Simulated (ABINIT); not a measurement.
# GeSe (Pnma): a self-consistent loop beyond G0W0, cycle by cycle

How far does self-consistency move the gap of GeSe (Pnma)?

Program: ABINIT 10.8.3. Level of theory: PBE and many-body steps on it, plane waves. Results are calculated unless marked as measured.

The database entry behind the starting cell differs from later determinations by our own check (about 0.3 % short), so it need not match the best structure at ambient conditions.

## (1) Set-up

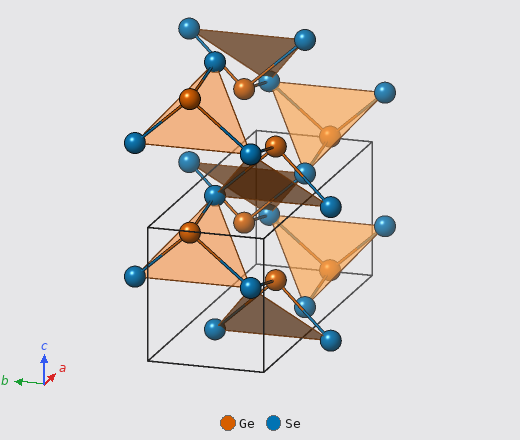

The starting structure, seen from a free direction (germanium orange, selenium blue). 1×1×2 cells are drawn. Some periodic images of atoms are drawn too.

The cell and positions come from the Crystallography Open Database and are kept as given unless a step says otherwise.

## (2) Empty states on the mesh, 1×4×4 mesh, 225 bands

This step: ABINIT 10.8.3; DFT, PBE, plane waves, norm-conserving pseudopotentials.

The sums over transitions need many empty states on a uniform mesh; this step solves for them.

Contents of run.abi:

```
acell 3*1.0 Angstrom
rprim 
  10.790000000000 0.000000000000 0.000000000000
  0.000000000000 3.820000000000 0.000000000000
  0.000000000000 0.000000000000 4.380000000000
ntypat 2
znucl 32 34
natom 8
typat 1 1 1 1 2 2 2 2
xred 
  0.121000000000 0.750000000000 0.894000000000
  0.621000000000 0.750000000000 0.606000000000
  0.379000000000 0.250000000000 0.394000000000
  0.879000000000 0.250000000000 0.106000000000
  0.852000000000 0.750000000000 0.497000000000
  0.352000000000 0.750000000000 0.003000000000
  0.648000000000 0.250000000000 0.997000000000
  0.148000000000 0.250000000000 0.503000000000
pp_dirpath "pseudos"
pseudos "Ge.upf, Se.upf"
ecut 56
ngkpt 1 4 4
nshiftk 1
shiftk 0 0 0
kptopt 1
chksymbreak 0
iscf -2
irdden 1
istwfk *1
nband 225
nbdbuf 20
tolwfr 1e-09
nstep 60
prtvol 0
indata_prefix "in"
outdata_prefix "out"
tmpdata_prefix "tmp"
```

Run with:

```
> OMP_NUM_THREADS=1 mpirun -n 4 abinit run.abi > log
```

Numbers of over 12 decimals in the logs are rounded to 6 here.

Log:

```text
.Version 10.8.3 of ABINIT. v10.8.2 released Aug 2026.

 Symmetries : space group Pn m a (# 62); Bravais oP (primitive ortho.)
[... echo of the input left out ...]
== DATASET  1 ==================================================================
-   mpi_nproc: 4, omp_nthreads: 1 (-1 if OMP is not activated)

--- !DatasetInfo
iteration_state: {dtset: 1, }
dimensions: {natom: 8, nkpt: 9, mband: 225, nsppol: 1, nspinor: 1, nspden: 1, mpw: 24448, }
cutoff_energies: {ecut:  56.0, pawecutdg:  -1.0, }
[...]
1.59355    1.60763    1.61302    1.63123    1.63272    1.63642    1.64580    1.64667
   1.65765    1.66019    1.66992    1.67057    1.67285    1.67760    1.68000    1.68114
   1.69143
 prteigrs : prtvol=0 or 1, do not print more k-points.

== END DATASET(S) ==============================================================
================================================================================

 -outvars: echo values of variables after computation  --------
            nband         225
             nkpt           9
          spgroup          62
 [... the other variables as echoed above ...]

 Calculation completed.
```

Wall time 9.5 min (4 MPI ranks of AMD EPYC 9R45, shared host); peak memory 1.3 GiB.

Numbers from this step:

| Property | Result |
| --- | --- |
| gap | 0.7380 eV |
| k of the valence top | 0, 0, 0 |
| k of the conduction bottom | 0, 0, 0 |
| least direct gap | 0.7380 eV |
| k points computed | 9 |
| lowest point of the top converged band, above the valence top | 34.97 eV |

On this mesh the gap is 0.738 eV.

The density comes from a self-consistent run that is not shown.

## (3) Screening, 1×4×4 mesh, 205 bands, screening to 103.4 eV

The RPA dielectric matrix is built and inverted for each q.

This step: RPA screening on PBE, plane waves, norm-conserving pseudopotentials.

Changes to run.abi since step 2:

```diff
@@ -26,10 +26,11 @@
 chksymbreak 0
-iscf -2
-irdden 1
 istwfk *1
-nband 225
-nbdbuf 20
-tolwfr 1e-09
-nstep 60
-prtvol 0
+occopt 1
+irdwfk 1
+optdriver 3
+nband 205
+ecuteps 3.8
+inclvkb 2
+awtr 1
+symchi 1
 indata_prefix "in"
@@ -37 +38,2 @@
 tmpdata_prefix "tmp"
+gwmem 10
```

Log:

```text
.Version 10.8.3 of ABINIT. v10.8.2 released Aug 2026.

 Symmetries : space group Pn m a (# 62); Bravais oP (primitive ortho.)
[... echo of the input left out ...]
== DATASET  1 ==================================================================
-   mpi_nproc: 4, omp_nthreads: 1 (-1 if OMP is not activated)

--- !DatasetInfo
iteration_state: {dtset: 1, }
dimensions: {natom: 8, nkpt: 9, mband: 205, nsppol: 1, nspinor: 1, nspden: 1, mpw: 24448, }
cutoff_energies: {ecut:  56.0, pawecutdg:  -1.0, }
electrons: {nelect:   1.84000000E+02, charge:   0.00000000E+00, occopt:   1.00000000E+00, tsmear:   1.00000000E-02, }

 SCREENING: Calculation of the susceptibility and dielectric matrices

 Based on a program developped by R.W. Godby, V. Olevano, G. Onida, and L. Reining.
 Incorporated in ABINIT by V. Olevano, G.-M. Rignanese, and M. Torrent.
.Using double precision arithmetic ; gwpc =  8

[... cell and pseudopotentials left out ...]
--------------------------------------------------------------------------------

 ==== K-mesh for the wavefunctions ====
 Number of points in the irreducible wedge :     9
[... list of points left out ...]
 Together with  8 symmetry operations and time-reversal symmetry
 yields    16 points in the full Brillouin Zone.

 ==== Q-mesh for the screening function ====
 Number of points in the irreducible wedge :     9
[... list of points left out ...]
 Together with  8 symmetry operations and time-reversal symmetry
 yields    16 points in the full Brillouin Zone.

 setmesh: FFT mesh size selected  =    90x   32x   36
          total number of points  =       103680

 vcoul_init : cutoff-mode = AUXILIARY_FUNCTION
 q-points for optical limit:   1
     1)      0.000010    0.000020    0.000030

- screening: taking advantage of time-reversal symmetry
- Maximum band index for partially occupied states nbvw = 92
- Remaining bands to be divided among processors   nbcw = 113
- Number of bands treated by each node ~28

 Number of electrons calculated from density =  184.0000; Expected =  184.0000
 average of density, n =  0.151030
 r_s =    1.1649
 omega_plasma =   37.4875 [eV]

 calculating chi0 at frequencies [eV] :
  1    0.000000E+00    0.000000E+00
  2    0.000000E+00    3.748752E+01

--------------------------------------------------------------------------------
  q-point number  1        q = ( 0.000000, 0.000000, 0.000000) [r.l.u.]
--------------------------------------------------------------------------------
[... chi0 elements left out ...]
 For q-point:  0.000010 0.000020 0.000030
  dielectric constant =  14.0632
  dielectric constant without local fields =  16.2162

  Average fulfillment of the sum rule on Im[epsilon] for q-point    1 :     22.84  [%]
[... wings left out ...]
  q-point number  2        q = ( 0.000000, 0.250000, 0.000000) [r.l.u.]
--------------------------------------------------------------------------------
[... chi0 elements left out ...]
  Average fulfillment of the sum rule on Im[epsilon] for q-point    2 :     23.87  [%]

 [... 7 further q-points ...]
```

Wall time 11 min (4 MPI ranks); peak memory 2.9 GiB.

Numbers from this step:

* ε∞ with local fields, on this mesh, along the program's q direction: 14.06
* the same without local fields: 16.22
* plasma frequency: 37.49 eV
* plane waves in the screening matrix: 429

Local fields lower ε∞ by 13 %. On a Γ-centred mesh this coarse the value itself is usually too large, while a short band sum pulls it down.

## (4) G0W0

The self-energy is evaluated for the states that the input lists, and the levels follow from it, in one-shot runs by the linearised quasiparticle equation.

This step: G0W0 on PBE, plane waves, norm-conserving pseudopotentials.

Changes to run.abi since step 3:

```diff
@@ -29,8 +29,15 @@
 irdwfk 1
-optdriver 3
+optdriver 4
 nband 205
+gwcalctyp 0
+ecutsigx 56
+symsigma 1
+nkptgw 1
+kptgw 
+  0.0000000000 0.0000000000 0.0000000000
+bdgw 
+  91 94
 ecuteps 3.8
-inclvkb 2
-awtr 1
-symchi 1
+irdscr 1
+ppmodel 1
 indata_prefix "in"
```

Log:

```text
.Version 10.8.3 of ABINIT. v10.8.2 released Aug 2026.

 Symmetries : space group Pn m a (# 62); Bravais oP (primitive ortho.)
[... echo of the input left out ...]
== DATASET  1 ==================================================================
-   mpi_nproc: 4, omp_nthreads: 1 (-1 if OMP is not activated)

--- !DatasetInfo
iteration_state: {dtset: 1, }
dimensions: {natom: 8, nkpt: 9, mband: 205, nsppol: 1, nspinor: 1, nspden: 1, mpw: 24448, }
cutoff_energies: {ecut:  56.0, pawecutdg:  -1.0, }
electrons: {nelect:   1.84000000E+02, charge:   0.00000000E+00, occopt:   1.00000000E+00, tsmear:   1.00000000E-02, }

 SIGMA: Calculation of the GW corrections

 Based on a program developped by R.W. Godby, V. Olevano, G. Onida, and L. Reining.
 Incorporated in ABINIT by V. Olevano, G.-M. Rignanese, and M. Torrent.
.Using double precision arithmetic ; gwpc =  8

[... cell and pseudopotentials left out ...]
--------------------------------------------------------------------------------

 ==== K-mesh for the wavefunctions ====
 Number of points in the irreducible wedge :     9
[... list of points left out ...]
 Together with  8 symmetry operations and time-reversal symmetry
 yields    16 points in the full Brillouin Zone.

 ==== Q-mesh for screening function ====
 Number of points in the irreducible wedge :     9
[... list of points left out ...]
 Together with  8 symmetry operations and time-reversal symmetry
 yields    16 points in the full Brillouin Zone.

 vcoul_init : cutoff-mode = AUXILIARY_FUNCTION
 q-points for optical limit:   1
     1)      0.000010    0.000020    0.000030
 setmesh: FFT mesh size selected  =   144x   50x   60
          total number of points  =       432000

 Number of electrons calculated from density =  184.0000; Expected =  184.0000
 average of density, n =  0.151030
 r_s =    1.1649
 omega_plasma =   37.4875 [eV]

 === KS Band Gaps ===
  >>>> For spin  1
   Minimum direct gap =   0.7378 [eV], located at k-point      :   0.0000  0.0000  0.0000
   Fundamental gap    =   0.7378 [eV], Top of valence bands at :   0.0000  0.0000  0.0000
                                       Bottom of conduction at :   0.0000  0.0000  0.0000
 SIGMA fundamental parameters:
 PLASMON POLE MODEL  1
 number of plane-waves for SigmaX                24355
 number of plane-waves for SigmaC and W            429
 number of plane-waves for wavefunctions         24355
 number of bands                                   205
 number of independent spin polarizations            1
 number of spinorial components                      1
 number of k-points in IBZ                           9
 number of q-points in IBZ                           9
 number of symmetry operations                       8
 number of k-points in BZ                           16
 number of q-points in BZ                           16
 number of frequencies for dSigma/dE                 9
 frequency step for dSigma/dE [eV]                0.25
 number of omega for Sigma on real axis              0
 max omega for Sigma on real axis  [eV]           0.00
 zcut for avoiding poles [eV]                     0.10

 EPSILON^-1 parameters (SCR file):
 dimension of the eps^-1 matrix on file            429
 dimension of the eps^-1 matrix used               429
 number of plane-waves for wavefunctions         24355
 number of bands                                   205
 number of q-points in IBZ                           9
 number of frequencies                               2
 number of real frequencies                          1
 number of imag frequencies                          1

 matrix elements of self-energy operator (all in [eV])

 Perturbative Calculation

--- !SelfEnergy_ee
iteration_state: {dtset: 1, }
kpoint     : [   0.000,    0.000,    0.000, ]
spin       : 1
KS_gap     :    0.738
QP_gap     :    1.057
Delta_QP_KS:    0.319
data: !SigmaeeData |
     Band     E0 <VxcDFT>   SigX SigC(E0)      Z dSigC/dE  Sig(E)    E-E0       E
       91   5.337 -13.588 -15.521   1.941   0.787  -0.271 -13.582   0.006   5.343
       92   6.069 -14.202 -15.764   1.709   0.789  -0.268 -14.086   0.116   6.185
       93   6.807 -11.481  -7.562  -3.373   0.796  -0.256 -11.046   0.435   7.242
       94   8.824 -11.341  -7.325  -3.460   0.800  -0.250 -10.896   0.445   9.270

== END DATASET(S) ==============================================================
================================================================================

 -outvars: echo values of variables after computation  --------
           etotal      0.0000000000E+00
            nband         205
             nkpt           9
          spgroup          62
 [... the other variables as echoed above ...]

 Calculation completed.
```

It took 20 s on 4 MPI ranks; peak memory 1.9 GiB; 78 s of CPU time.

This step gave:

```
G0W0 gap on the points computed              : 1.057 eV
starting gap on the mesh                     : 0.7380 eV
k of the valence top                         : 0, 0, 0
k of the conduction bottom                   : 0, 0, 0
Z at the valence top                         : 0.789
Z at the conduction bottom                   : 0.796
least direct G0W0 gap on the computed points : 1.057 eV
```

The gap on the mesh goes from 0.74 eV to 1.06 eV, a correction of +0.32 eV.

## (5) evGW0, cycle 1

This step: evGW0 on PBE, plane waves, norm-conserving pseudopotentials.

Changes to run.abi since step 4:

```diff
@@ -31,10 +31,26 @@
 nband 205
-gwcalctyp 0
+gwcalctyp 10
 ecutsigx 56
 symsigma 1
-nkptgw 1
+nkptgw 9
 kptgw 
   0.0000000000 0.0000000000 0.0000000000
+  0.0000000000 0.2500000000 0.0000000000
+  0.0000000000 0.5000000000 0.0000000000
+  0.0000000000 0.0000000000 0.2500000000
+  0.0000000000 0.2500000000 0.2500000000
+  0.0000000000 0.5000000000 0.2500000000
+  0.0000000000 0.0000000000 0.5000000000
+  0.0000000000 0.2500000000 0.5000000000
+  0.0000000000 0.5000000000 0.5000000000
 bdgw 
-  91 94
+  77 100
+  77 100
+  77 100
+  77 100
+  77 100
+  77 100
+  77 100
+  77 100
+  77 100
 ecuteps 3.8
```

Log:

```text
.Version 10.8.3 of ABINIT. v10.8.2 released Aug 2026.

 Symmetries : space group Pn m a (# 62); Bravais oP (primitive ortho.)
[... echo of the input left out ...]
== DATASET  1 ==================================================================
-   mpi_nproc: 4, omp_nthreads: 1 (-1 if OMP is not activated)

--- !DatasetInfo
iteration_state: {dtset: 1, }
dimensions: {natom: 8, nkpt: 9, mband: 205, nsppol: 1, nspinor: 1, nspden: 1, mpw: 24448, }
cutoff_energies: {ecut:  56.0, pawecutdg:  -1.0, }
electrons: {nelect:   1.84000000E+02, charge:   0.00000000E+00, occopt:   1.00000000E+00, tsmear:   1.00000000E-02, }

 SIGMA: Calculation of the GW corrections

 Based on a program developped by R.W. Godby, V. Olevano, G. Onida, and L. Reining.
 Incorporated in ABINIT by V. Olevano, G.-M. Rignanese, and M. Torrent.
.Using double precision arithmetic ; gwpc =  8

[... cell and pseudopotentials left out ...]
--------------------------------------------------------------------------------

 ==== K-mesh for the wavefunctions ====
 Number of points in the irreducible wedge :     9
[... list of points left out ...]
 Together with  8 symmetry operations and time-reversal symmetry
 yields    16 points in the full Brillouin Zone.

 ==== Q-mesh for screening function ====
 Number of points in the irreducible wedge :     9
[... list of points left out ...]
 Together with  8 symmetry operations and time-reversal symmetry
 yields    16 points in the full Brillouin Zone.

 vcoul_init : cutoff-mode = AUXILIARY_FUNCTION
 q-points for optical limit:   1
     1)      0.000010    0.000020    0.000030
 setmesh: FFT mesh size selected  =   144x   50x   60
          total number of points  =       432000

 Number of electrons calculated from density =  184.0000; Expected =  184.0000
[...]
spin       : 1
KS_gap     :    2.560
QP_gap     :    3.050
Delta_QP_KS:    0.490
data: !SigmaeeData |
     Band     E_DFT   <VxcDFT>   E(N-1)  <Hhartree>   SigX  SigC[E(N-1)]    Z     dSigC/dE  Sig[E(N)]  DeltaE  E(N)_pert E(N)_diago
[...]
--- !SelfEnergy_ee
iteration_state: {dtset: 1, }
kpoint     : [   0.000,    0.500,    0.500, ]
spin       : 1
KS_gap     :    4.528
QP_gap     :    5.228
Delta_QP_KS:    0.700
data: !SigmaeeData |
     Band     E_DFT   <VxcDFT>   E(N-1)  <Hhartree>   SigX  SigC[E(N-1)]    Z     dSigC/dE  Sig[E(N)]  DeltaE  E(N)_pert E(N)_diago
[...]
99    11.116   -12.852    11.116    23.967    -7.830    -4.090     0.786    -0.273   -12.119     0.733    11.848    12.048
      100    11.116   -12.852    11.116    23.967    -7.830    -4.090     0.786    -0.273   -12.119     0.733    11.848    12.048

 New Fermi energy :        2.493223E-01 Ha ,    6.784405E+00 eV

 === QP Band Gaps ===
  >>>> For spin  1
   Minimum direct gap =   1.1370 [eV], located at k-point      :   0.0000  0.0000  0.0000
   Fundamental gap    =   1.1370 [eV], Top of valence bands at :   0.0000  0.0000  0.0000
                                       Bottom of conduction at :   0.0000  0.0000  0.0000

 writing QP data on file : out_QPS

 Convergence of QP corrections
 >>>>> For spin  1 <<<<<
.  kptgw no:  1; Maximum DeltaE = (   0.000   0.000) for band index: 24
.  kptgw no:  2; Maximum DeltaE = (   0.000   0.000) for band index: 23
.  kptgw no:  3; Maximum DeltaE = (   0.000   0.000) for band index: 24
[...]
.  kptgw no:  8; Maximum DeltaE = (   0.561  -0.000) for band index: 24
.  kptgw no:  9; Maximum DeltaE = (   0.594   0.000) for band index: 24

== END DATASET(S) ==============================================================
================================================================================

 -outvars: echo values of variables after computation  --------
           etotal      0.0000000000E+00
            nband         205
             nkpt           9
          spgroup          62
 [... the other variables as echoed above ...]

 Calculation completed.
```

Run time: 15 min. Hardware: 4 MPI ranks; peak memory 2.8 GiB; 58 min of CPU time.

Numbers from this step:

- quasiparticle gap on the mesh: 1.137 eV
- gap of the density functional on the mesh: 0.7380 eV
- k of the valence top: 0, 0, 0
- k of the conduction bottom: 0, 0, 0
- Z at the valence top: 0.789
- Z at the conduction bottom: 0.796
- least direct quasiparticle gap on the computed points: 1.137 eV

Against G0W0 in ABINIT (1×4×4 mesh, 205 bands, screening to 103.4 eV, Godby-Needs plasmon pole), the gap moves by +0.080 eV. This first cycle still uses the starting levels; it takes the full correction, at all points of the mesh, and its linearised value is 1.057 eV.

(Part 1 of 2 ends here.)

[Paths, hosts, dates, memory and timing lines, banners, echoed tables and standing remarks are left out of the program output.]

[Logs are printed without paths, hosts, clocks, repeated set-up lines and the standing remarks that a program may print on its own settings, such as how far it seeks lower states.]

[Runs of the session that timed out or met a known fault of the program may be left out.]

[Hosts, paths, dates, database ids (printed as entryN), source tags and the programs' standing remarks are cut or masked in the printed files.]

[G0W0 gaps are taken among the corrected bands and points alone; a level outside them can change the order at an edge.]

[Where the unnamed code stands beside ABINIT at settings called matched, ABINIT's density can come from a denser mesh and the files from another edition; pairs whose starting gaps differed by over 0.03 eV were left out, so agreement reads better than it is.]
